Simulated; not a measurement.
**Single-point calculation, with input and output: CrNCl3**

System: CrNCl3.
Method: RKS PBE0-D4/def2-SVP.

The geometry comes from this level: PBE0-D4/def2-SVP.

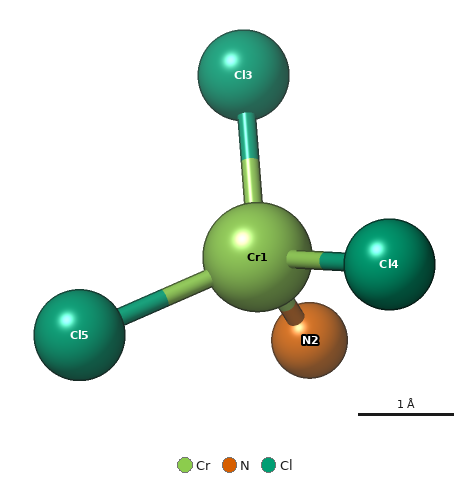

**Figure 1.** The structure as given in the input (ball-and-stick view, seen at a tilt; atoms are numbered from 1 in the order of the input). Sticks mark near contacts. Bond lengths as drawn: Cl–Cr 2.11 Å and Cr–N 1.47 Å.

**Input**
```yaml
crystal:
  periodic: [false, false, false]
  atoms:
    - {symbol: Cr, position_ang: [0.000192, -0.000390, 0.045865]}
    - {symbol: N, position_ang: [0.006922, -0.012975, 1.520468]}
    - {symbol: Cl, position_ang: [2.027402, 0.009220, -0.531317]}
    - {symbol: Cl, position_ang: [-1.021322, 1.759899, -0.502509]}
    - {symbol: Cl, position_ang: [-1.013204, -1.755754, -0.532507]}
basis:
  gaussian: {orbitals: def2-SVP, initial_orbitals: start.molden}
hamiltonian: {xc: pbe0, dispersion: d4}
output: {orbitals: {seedname: orbitals}}
```

Machine: 4 threads of AMD EPYC, 23 GiB of memory available, shared host.

Launch command:
```bash
dft run in.yaml --threads 4 --pin off --events-out ev --progress --plain --max-ram 3916MiB
```

**What the program printed**
```
Functional definition: PBE0
  name "PBE0"
  cite "Adamo & Barone, J. Chem. Phys. 110, 6158 (1999) doi:10.1063/1.478522"
  cite "Perdew, Burke & Ernzerhof, Phys. Rev. Lett. 77, 3865 (1996) doi:10.1103/PhysRevLett.77.3865"
  parent pbe
  parameter a = 0.25
  parameter kappa = 0.804
  parameter beta = 0.06672455060314922
  exchange = (1 - a)*pbe_x(kappa = kappa, mu = beta*pi^2/3) + a*exact_x
  correlation = pbe_c(beta = beta)
973 factors; integrals over basis functions are off by at most 1.3e-3 eV
mean field evaluation 1: about -67444.2323 eV, gradient 6.3e-1 eV
mean field evaluation 2: about -67444.3816 eV, gradient 3.9e-4 eV
mean field evaluation 4: about -67444.3816 eV, gradient 1.5e-5 eV
mean field evaluation 8: about -67443.2289 eV, gradient 2.0e1 eV
mean field evaluation 16: about -67444.3816 eV, gradient 4.1e-2 eV
mean field -67444.38159700 eV, -2478.5353082461 hartree, gradient 1.5e-5 eV, S^2 0.000000; 1 other end points of the search recorded, 0 dependent functions left out
reference -67444.38165980 eV, -2478.5353105539 hartree; 41, 41 occupied and 58, 58 virtual orbitals, 973 factors
Total energy: -67444.59108471 eV, -2478.5430067774 hartree
```

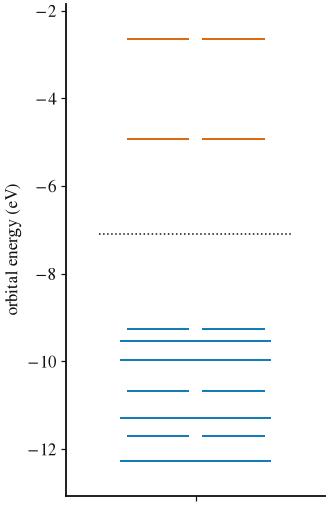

**Figure 2.** Orbital energies near the frontier; the dotted line parts filled from empty levels, and levels within 0.02 eV of each other stand side by side. Highest filled −9.26 eV, lowest empty −4.94 eV, 4.32 eV apart.

**Key numbers**

```csv
quantity,value
outcome,converged
total energy,−67444.5911 eV
mean-field energy,−67444.3817 eV
dispersion energy,−0.2094 eV
SCF solution under orbital rotations,stable
HOMO,−9.26 eV
LUMO,−4.94 eV
wall time,0.7 s (CPU time 2.4 s)
peak memory,0.23 GiB
```
